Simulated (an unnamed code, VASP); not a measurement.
# Cross-check of TaRu between VASP and the unnamed code

Aim: how closely do two programs agree when they are given the same cell, functional and k mesh?

Method: plane waves, with VASP 6.6.1 beside it; relaxation of cell and atoms at r2SCAN, in the unnamed code.

## Step 1: Set-up

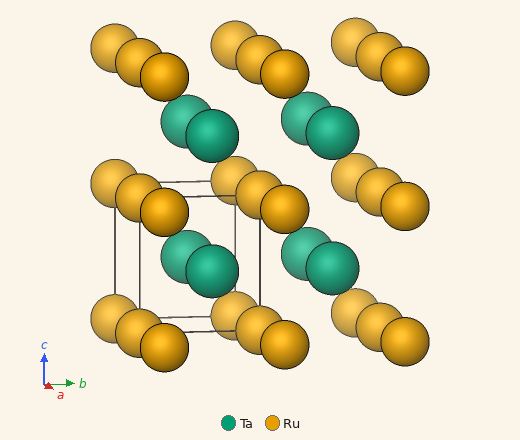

The starting structure, seen slightly off an axis (tantalum teal, ruthenium orange). 2×2×2 cells are drawn. Some periodic images of atoms are drawn too.

## Step 2: unnamed code: relaxation of cell and atoms, r2SCAN

The unnamed code runs on its default PAW (the set named soft_2) files.

The relaxed volume is the usual yardstick between codes: its relative difference is about their pressure difference at one cell divided by the bulk modulus.

Input file input.yaml:

```yaml
crystal:
  lattice:
    - [3.053, 0.0, 0.0]
    - [0.0, 3.053, 0.0]
    - [0.0, 0.0, 3.389]
  atoms:
    - { symbol: Ta, position: [0.5, 0.5, 0.5] }
    - { symbol: Ru, position: [0.0, 0.0, 0.0] }
hamiltonian:
  xc: r2scan
  pseudopotentials: { kind: paw }
kpoints:
  mp_grid: { grid: [7, 7, 7] }
scf:
  occupations: { method: fermi_dirac, width: 0.05 }
relax:
  f_tol: 0.01
  max_steps: 60
  cell: { stress_tol: 0.05 }
output:
  forces: true
  stress: true
```

Run with:

```console
> dft run input.yaml --threads 4 --pin off --max-ram 9216MiB --backend cpu --events-out ev --progress --plain --runs-dir out
```

Numbers of over 12 decimals in the logs are rounded to 6 here.

The log of the run:

```text
Engine: dft, aarch64-unknown-linux-gnu
Pseudopotentials: kind: paw
Pseudopotential: Ta, paw, valence charge 13, recommended cutoff 500 eV (meta_gga), Ta.paw
Pseudopotential: Ru, paw, valence charge 16, recommended cutoff 500 eV (meta_gga), Ru.paw
Functional definition: r2SCAN
  parameter k0 = 0.174
  parameter k1 = 0.065
  parameter a1 = 4.9479
  exchange = r2scan_x(k0 = k0, k1 = k1, a1 = a1)
  correlation = r2scan_c
Crystal: 2 atoms, lattice volume = 31.588 Å³
Basis set: ecut = 500 eV, 805 PW (Γ), exchange–correlation on 96×96×100 points (64 copies of the dense FFT grid, shifted against one another)
Bands: 19, of which v1, the nominal top of the filled ones, is band 15 counted from 1 (14 counted from 0)
Symmetry: 16 space group operations
Space group: P4/mmm (ITA 123), of the structure as read, at distance tolerance 3.2e-5 Å
k-points: 40 of 343
Non-local potential: Ta, projectors of the file, l = 0: 3, l = 1: 2, l = 2: 2, l = 3: 1
Non-local potential: Ru, projectors of the file, l = 0: 3, l = 1: 2, l = 2: 2, l = 3: 1
PAW form: soft (Blöchl's): semilocal exchange-correlation on the pseudo side does not see the compensation charge
PAW frozen core: Ta, regenerated for the run's functional (the file was generated under x = pbe(κ = 0.804, μ = 0.219515), c = pbe(β = 0.066725))
PAW frozen core: Ru, regenerated for the run's functional (the file was generated under x = pbe(κ = 0.804, μ = 0.219515), c = pbe(β = 0.066725))
PAW one-centre angular grid: Ta, 590 points (default); XC on 160 Gauss nodes
PAW one-centre angular grid: Ru, 590 points (default); XC on 160 Gauss nodes
Initial density: superposition of atomic densities (neutral atoms: chi_scale 0, normalization atom), corrected by the library's trained network
Initial wavefunctions: pseudopotential atomic-orbital guess
Functional: x = r2scan, c = r2scan; τ floored in thin density (d = 2e-4 eV/Å³)
SCF iter   1: F=—  HF=-15835.729933 eV  |F-HF|=—  |Δ(HF+E_count)|=         —  Δρ=8.76e-3  dr2=1.69e-2  dr2_τ=3.08e-2  ethr=1.77e-3  ⟨swp⟩=5.6  Hψ=3371  notcnv=0
preconditioner: auto → none  [metal: Δε(μ)=0.098 eV  Ē_g=5.887 eV  σ=0.050 eV  W_gap=0.43  n_scr=6 (ndim 8)  ℏωp=23.8 eV  f_vac=0.000  D(μ)=1.24/eV (n_scr^D=6)  sad-step TF]
SCF iter   2: F=—  HF=-15835.748696 eV  |F-HF|=—  |Δ(HF+E_count)|=   1.88e-2  Δρ=5.53e-3  dr2=5.59e-3  dr2_τ=6.49e-4  ethr=5.83e-5  ⟨swp⟩=2.0  Hψ=1799  notcnv=0  defer=1
SCF iter   3: F=—  HF=-15835.750643 eV  |F-HF|=—  |Δ(HF+E_count)|=   1.95e-3  Δρ=4.71e-3  dr2=1.21e-2  dr2_τ=9.75e-4  ethr=1.93e-5  ⟨swp⟩=2.0  Hψ=1502  notcnv=0  defer=1
SCF iter   4: F=—  HF=-15835.749341 eV  |F-HF|=—  |Δ(HF+E_count)|=   1.30e-3  Δρ=1.86e-3  dr2=1.81e-3  dr2_τ=1.19e-4  ethr=1.93e-5  ⟨swp⟩=2.0  Hψ=1129  notcnv=0  defer=1
SCF iter   5: F=—  HF=-15835.749154 eV  |F-HF|=—  |Δ(HF+E_count)|=   1.87e-4  Δρ=2.64e-4  dr2=1.76e-5  dr2_τ=2.36e-6  ethr=6.24e-6  ⟨swp⟩=1.1  Hψ=761  notcnv=0  defer=1
SCF iter   6: F=—  HF=-15835.749154 eV  |F-HF|=—  |Δ(HF+E_count)|=   6.11e-7  Δρ=5.55e-5  dr2=4.53e-7  dr2_τ=6.82e-8  ethr=6.08e-8  ⟨swp⟩=2.0  Hψ=993  notcnv=0  defer=1
SCF iter   7: F=-15835.749155 eV  HF=-15835.749155 eV  |F-HF|=1.11e-8  |Δ(HF+E_count)|=   3.95e-7  Δρ=1.36e-5  dr2=4.96e-8  dr2_τ=6.41e-9  ethr=3.45e-10  ⟨swp⟩=5.0  Hψ=2863  notcnv=0
SCF 1 converged in 7 iterations: F = -15835.749155 eV  dr2 = 4.96e-8
  greatest PAW one-centre occupation: 0.998 electrons in one spin orbital (limit 2), on the Ta atom at site 0 (counted from 0), in its partial waves of l = 0
relax step   1: F+E_penalty+E_count = -15835.74915479 eV  Δ(F+E_penalty+E_count) = +0.000e0 eV  max|allowed force component| = 8.441e-29 eV/Å  Δτ_max = 0.0000 Å  P = -1.384 GPa  Ω = 31.588 Å³  (7 SCF iters, dr2 threshold 1.00e-7 eV, accepted)
[...]
relax step   2: F+E_penalty+E_count = -15835.74661706 eV  Δ(F+E_penalty+E_count) = +2.538e-3 eV  max|allowed force component| = 1.288e-28 eV/Å  Δτ_max = 0.0000 Å  P = +3.189 GPa  Ω = 31.059 Å³  energy of the carried Pulay correction = +2.824e-4 eV  (7 SCF iters, dr2 threshold 2.00e-7 eV, rejected (line search))
[...]
relax step   3: F+E_penalty+E_count = -15835.75000866 eV  Δ(F+E_penalty+E_count) = -8.539e-4 eV  max|allowed force component| = 1.280e-28 eV/Å  Δτ_max = 0.0000 Å  P = -0.112 GPa  Ω = 31.432 Å³  energy of the carried Pulay correction = +8.431e-5 eV  (10 SCF iters, accepted)
[...]
relax step   4: F+E_penalty+E_count = -15835.75002383 eV  Δ(F+E_penalty+E_count) = -1.517e-5 eV  max|allowed force component| = 4.339e-30 eV/Å  Δτ_max = 0.0000 Å  P = +0.199 GPa  Ω = 31.401 Å³  energy of the carried Pulay correction = +9.925e-5 eV  (5 SCF iters, dr2 threshold 1.42e-7 eV, accepted)
[...]
relax step   5: F+E_penalty+E_count = -15835.75005842 eV  Δ(F+E_penalty+E_count) = -3.459e-5 eV  max|allowed force component| = 1.264e-28 eV/Å  Δτ_max = 0.0000 Å  P = -0.002 GPa  Ω = 31.421 Å³  energy of the carried Pulay correction = +8.894e-5 eV  (5 SCF iters, dr2 threshold 2.00e-7 eV, accepted)
[...]
relax step   6: F+E_penalty+E_count = -15835.74995800 eV  Δ(F+E_penalty+E_count) = +1.004e-4 eV  max|allowed force component| = 1.376e-28 eV/Å  Δτ_max = 0.0000 Å  P = -0.004 GPa  Ω = 31.421 Å³  stress off target by 4.72e-3 GPa  SCF on the basis re-selected at this cell (its energy is not comparable with the rows above)  (6 SCF iters)
basis re-selected at this cell: Δ(F+E_penalty+E_count) = +1.004e-4 eV, ΔP = -0.002 GPa vs the last step (what re-selecting the basis moved, of the pressure what is left beyond the Pulay correction that the steps carried, after the strain that the cell walked since its last selection, with what the two solves' SCF thresholds leave and, on support functions, any second-order correction that the steps lacked; it is no m [...]
SCF converged after 6 iterations
Free energy (F): -15835.749958 eV
Harris-Foulkes:  -15835.749958 eV  (|F-HF|=5.46e-12)
Internal energy: -15835.738392 eV  (E = F + TS)
E sigma→0 (E₀):  -15835.744175 eV
Entropy (-TS):   -0.011566 eV (-5.783 meV/atom)
Fermi energy:    21.477029 eV
--- Per-component energies (eV) ---
  E_band       = -196.765276
  E_kinetic    = 881.451489
  E_local      = -1913.958910  (includes V_loc(G=0)·N_el)
  E_nonlocal   = 357.301396
  E_hartree    = 643.480649
  E_xc         = -389.118601
  E_vxc        = -489.650617  (∫ρ·V_xc dr)
  E_paw        = -11901.899880  (= ΣΔE_a)
  E_vpaw       = -348.932961  (= ΣTr[D̂ρ^β])
  E_aug_tail   = 0.000161  (compensation charges beyond the density's cutoff)
  E_vtau       = 30.062819  (kinetic-family band-sum trace: ∫τ·v_τ [+ j·A + Jᵃ·Aᵃ] dr)
  E_ewald      = -3511.927460
  E_core_change = -1.067236  (= ΣΔE_core)
  E_smearing   = -0.011566  (= −TS)
  E_closure    = 0.000000  (closes the sum)
  Σ components = -15835.749958   (vs F -15835.749958, Δ=0.00e0)
--- Forces (eV/Å), atoms counted from 1 ---
  atom   1  Ta    -0.00000000    -0.00000000     0.00000000
  atom   2  Ru     0.00000000     0.00000000     0.00000000
  max |Σ_I F_I| component: 1.95e-28 eV/Å
--- Stress (GPa, compression-positive) ---
       -0.004716      -0.000000       0.000000
       -0.000000      -0.004716      -0.000000
        0.000000      -0.000000      -0.002909
  P = ⅓ Tr σ = -0.0041 GPa (-0.041 kbar)
--- Relaxed structure (5 steps of the walk, 4 accepted, 1 SCFs on fresh bases) ---
  F+E_penalty+E_count = -15835.74995800 eV   max|allowed force component| = 1.376e-28 eV/Å   (the final SCF, on the basis selected at the relaxed cell)
  cell:  # Å, volume = 31.4215 Å³
    - [3.050386, 0, 0.0]
    - [0, 3.050386, 0.0]
    - [0.0, 0.0, 3.376889]
  atoms:
    - { symbol: Ta, position: [0.5, 0.5, 0.500000] }
    - { symbol: Ru, position: [0, 0, 0.0] }
```

Run time: 5.6 s. Hardware: 4 threads of Arm Neoverse V2, shared host; peak memory 0.4 GiB.

## Step 3: VASP: relaxation of cell and atoms, r2SCAN

The same cell, functional, mesh and smearing now go to VASP, with its own data sets and cutoff.

Lines of VASP's logs that name or quote its potential files are left out.

Input file INCAR:

```
SYSTEM = TaRu
PREC = Accurate
ENCUT = 520
EDIFF = 1E-06
NELM = 100
ISMEAR = -1
SIGMA = 0.05
LREAL = .FALSE.
ALGO = Normal
METAGGA = R2SCAN
LASPH = .TRUE.
NBANDS = 18
LORBIT = 11
LWAVE = .FALSE.
LCHARG = .FALSE.
KPAR = 2
IBRION = 2
NSW = 60
ISIF = 3
EDIFFG = -0.01
```

Input file POSCAR:

```
TaRu
1.0
    3.0530000000      0.0000000000      0.0000000000
    0.0000000000      3.0530000000      0.0000000000
    0.0000000000      0.0000000000      3.3890000000
Ta Ru
1 1
Direct
    0.5000000000      0.5000000000      0.5000000000
    0.0000000000      0.0000000000      0.0000000000
```

Input file KPOINTS:

```
Automatic mesh
0
Gamma
7 7 7
0 0 0
```

Potentials, in the order of the species: Ta_pv and Ru_pv (PBE family, release 64).

Run with:

```console
> mpirun -np 2 vasp_std
```

The log of the run:

```text
[banner, memory and clock lines left out]
running    2 mpi-ranks, on    1 nodes
 distrk:  each k-point on    1 cores,    2 groups
 distr:  one band on    1 cores,    1 groups

 POSCAR found type information on POSCAR TaRu
 POSCAR found :  2 types and       2 ions
|                                                                             |
|               ----> ADVICE to this user running VASP <----                  |
|                                                                             |
|     You enforced a specific xc type in the INCAR file but a different       |
|     [... a line on the potential file left out ...]
|     I HOPE YOU KNOW WHAT YOU ARE DOING!                                     |
|                                                                             |

 LDA part: xc-table for (None), standard interpolation
 POSCAR, INCAR and KPOINTS ok, starting setup
 FFT: planning ... GRIDC
 FFT: planning ... GRID_SOFT
 FFT: planning ... GRID
 WAVECAR not read
 entering main loop
       N       E                     dE             d eps       ncg     rms          rms(c)
DAV:   1     0.168731034218E+03    0.16873E+03   -0.14802E+04  1440   0.147E+03
DAV:   2    -0.778839685090E+02   -0.24662E+03   -0.24276E+03  1690   0.433E+02
DAV:   3    -0.831864018139E+02   -0.53024E+01   -0.52385E+01  1664   0.649E+01
DAV:   4    -0.832480410145E+02   -0.61639E-01   -0.61567E-01  1722   0.644E+00
DAV:   5    -0.832495424765E+02   -0.15015E-02   -0.15013E-02  1802   0.795E-01    0.204E+01
DAV:   6    -0.748135426536E+02    0.84360E+01   -0.59101E+00  1486   0.260E+01    0.631E+00
DAV:   7    -0.748856788791E+02   -0.72136E-01   -0.26788E+00  1540   0.971E+00    0.460E+00
DAV:   8    -0.747149846406E+02    0.17069E+00   -0.10076E+00  1496   0.651E+00    0.147E+00
DAV:   9    -0.747231808411E+02   -0.81962E-02   -0.39693E-02  1560   0.186E+00    0.481E-01
DAV:  10    -0.747239708224E+02   -0.78998E-03   -0.29059E-03  1722   0.475E-01    0.212E-01
DAV:  11    -0.747240574009E+02   -0.86579E-04   -0.72413E-04  1652   0.227E-01    0.606E-02
DAV:  12    -0.747240138443E+02    0.43557E-04   -0.66502E-05  1646   0.834E-02    0.149E-02
DAV:  13    -0.747240101661E+02    0.36782E-05   -0.15986E-06  1382   0.107E-02    0.267E-03
DAV:  14    -0.747240111558E+02   -0.98967E-06   -0.17225E-07   822   0.358E-03
   1 F= -.74724011E+02 E0= -.74718214E+02  d E =-.747240E+02
[...]
2 F= -.74723810E+02 E0= -.74718007E+02  d E =0.200863E-03
[...]
3 F= -.74724075E+02 E0= -.74718275E+02  d E =-.633765E-04
 curvature:  -0.16 expect dE=-0.121E-04 dE for cont linesearch -0.777E-07
 trial: gam= 0.23062 g(F)=  0.965E-65 g(S)=  0.754E-04 ort =-0.137E-04 (trialstep = 0.867E+00)
 search vector abs. value=  0.896E-04
 bond charge predicted
       N       E                     dE             d eps       ncg     rms          rms(c)
DAV:   1    -0.747243269264E+02   -0.25283E-03   -0.14186E-02  1444   0.103E+00    0.107E-01
DAV:   2    -0.747241608702E+02    0.16606E-03   -0.54536E-04  1548   0.178E-01    0.591E-02
DAV:   3    -0.747241246659E+02    0.36204E-04   -0.40791E-04  1546   0.121E-01    0.418E-02
DAV:   4    -0.747240983013E+02    0.26365E-04   -0.10877E-04  2054   0.712E-02    0.109E-02
DAV:   5    -0.747240989358E+02   -0.63452E-06   -0.24914E-06  1414   0.127E-02
   4 F= -.74724099E+02 E0= -.74718287E+02  d E =-.244035E-04
 trial-energy change:   -0.000024  1 .order   -0.000026   -0.000063    0.000010
 step:   0.7462(harm=  0.7462)  dis= 0.00000  next Energy=   -74.724101 (dE=-0.270E-04)
 reached required accuracy - stopping structural energy minimisation
```

Parts of OUTCAR (step 3):

```text
ion  position               nearest neighbor table
   1  0.500  0.500  0.500-   2 2.74   2 2.74   2 2.74   2 2.74   2 2.74   2 2.74   2 2.74   2 2.74

  LATTYP: Found a simple tetragonal cell.
 ALAT       =     3.0530000000
 C/A-ratio  =     1.1100556829

 Subroutine GETGRP returns: Found 16 space group operations
 (whereof 16 operations were pure point group operations)

The static configuration has the point symmetry D_4h.

 Found     40 irreducible k-points:

   k-points           NKPTS =     40   k-points in BZ     NKDIM =     40   number of bands    NBANDS=     18

   dimension x,y,z NGX =    24 NGY =   24 NGZ =   28
   dimension x,y,z NGXF=    48 NGYF=   48 NGZF=   56

   ENCUT  =  520.0 eV  38.22 Ry    6.18 a.u.   5.68  5.68  6.30*2*pi/ulx,y,z

   NELECT =      25.0000    total number of electrons

 k-points in reciprocal lattice and weights: Automatic mesh
   0.00000000  0.00000000  0.00000000       0.003
   0.14285714  0.00000000  0.00000000       0.012
   0.28571429  0.00000000  0.00000000       0.012
   0.42857143  0.00000000  0.00000000       0.012
   0.14285714  0.14285714  0.00000000       0.012
   0.28571429  0.14285714  0.00000000       0.023
   0.42857143  0.14285714  0.00000000       0.023
   0.28571429  0.28571429  0.00000000       0.012
   0.42857143  0.28571429  0.00000000       0.023
[...]
0.42857143  0.28571429  0.42857143       0.047
   0.42857143  0.42857143  0.42857143       0.023

 average (electrostatic) potential at core
       1 -39.7124       2 -75.7505

 E-fermi :   9.2753

 k-point     1 :       0.0000    0.0000    0.0000
  band No.  band energies     occupation
    ...
      8       3.1837      2.00000
      9       3.4092      2.00000
     10       6.8075      2.00000
     11       6.8075      2.00000
     12       7.6563      2.00000
     13       9.8705      0.00001
     14      11.2635      0.00000
     15      13.8165      0.00000
     16      13.8828      0.00000
     17      13.8828      0.00000
    ...

 k-point     2 :       0.1429    0.0000    0.0000
  band No.  band energies     occupation
    ...
      8       3.4819      2.00000
      9       3.7703      2.00000
     10       6.7042      2.00000
     11       6.9797      2.00000
     12       7.5253      2.00000
     13       9.8684      0.00001
     14      11.0416      0.00000
     15      12.0104      0.00000
     16      12.6660      0.00000
     17      13.5406      0.00000
    ...

 k-point     3 :       0.2857    0.0000    0.0000
  band No.  band energies     occupation
    ...
      9       4.6178      2.00000
     10       6.5413      2.00000
     11       7.2772      2.00000
     12       7.4324      2.00000
     13       8.9464      1.99722
     14       9.9887      0.00000
     15      11.0007      0.00000
     16      11.2890      0.00000
     17      12.7232      0.00000
     18      15.4481      0.00000

  Total       -0.0015821     -0.0015821      0.0086248      0.0000000     -0.0000000      0.0000000
  in kB       -0.0803525     -0.0803525      0.4380350      0.0000000     -0.0000000      0.0000000
  external PRESSURE =       0.0924433 kB  Pullay stress =       0.0000000 kB

  energy-cutoff  :      520.00
  volume of cell :       31.55
      direct lattice vectors                 reciprocal lattice vectors
     3.053875445  0.000000000  0.000000000     0.327452779  0.000000000 -0.000000000
     0.000000000  3.053875445  0.000000000     0.000000000  0.327452779 -0.000000000
     0.000000000  0.000000000  3.382594849    -0.000000000 -0.000000000  0.295631030

 POSITION                                       TOTAL-FORCE (eV/Angst)
 -----------------------------------------------------------------------------------
      1.52694      1.52694      1.69130        -0.000000     -0.000000      0.000000
      0.00000      0.00000      3.38259         0.000000      0.000000      0.000000
 -----------------------------------------------------------------------------------
    total drift:                                0.000000      0.000000      0.000000

  FREE ENERGIE OF THE ION-ELECTRON SYSTEM (eV)
  ---------------------------------------------------
  free  energy   TOTEN  =       -74.7240989358 eV

  energy  without entropy=      -74.7124755432  energy(sigma->0) =      -74.71828724

 reached required accuracy - stopping structural energy minimisation

 total charge
# of ion       s       p       d       tot
------------------------------------------
    1        0.395   6.224   2.223   8.842
    2        0.406   6.288   6.060  12.754
--------------------------------------------------
tot          0.801  12.512   8.283  21.596

[... 3 further parts left out ...]
```

## Step 4: Differences

Known differences besides the PAW data sets themselves: VASP keeps PBE cores, the unnamed code makes them for the functional; both relaxations stop at a tolerance, which leaves soft axes loose, and VASP keeps its plane-wave basis; the data sets hold 29 valence electrons in the unnamed code (default PAW (the set named soft_2) files) and 25 in VASP; the cutoff is 500 eV in the unnamed code and 520 eV in VASP; the unnamed code adds a Pulay correction to the stress that steers its cell, VASP none. Total energies have different zeros and are not compared.

Both answers:

| quantity | unnamed code | VASP | difference |
| --- | --- | --- | --- |
| volume (Å³) | 31.42 | 31.55 | -0.40 % |
| edge a after relaxation, in the typed setting (Å) | 3.050 | 3.054 | -0.11 % |
| edge c after relaxation, in the typed setting (Å) | 3.377 | 3.383 | -0.17 % |

The walks stopped with 0.00 GPa left in the unnamed code and 0.01 GPa in VASP; each walk ends within a tolerance, so the volume difference is uncertain by about these residues over the bulk modulus, most in soft cells.

## Step 5: Results

```
difference in volume (relaxation of cell and atoms, r2SCAN) : -0.40 %
```

In words: The difference in volume is -0.40 % (relaxation of cell and atoms, r2SCAN), within the 1.2 % picked in this series as the mark of a large difference, as far as the stopping tolerances let one tell. How closely two codes agree says nothing of how well the functional describes the real material.

[Lines on the potential files, build, host, timing and source positions are cut from VASP's logs without a mark.]

[Logs are printed without paths, hosts, clocks, repeated set-up lines and the standing remarks that a program may print on its own settings, such as how far it seeks lower states.]

[Hosts, paths, dates, database ids (printed as entryN), source tags and the programs' standing remarks are cut or masked in the printed files.]
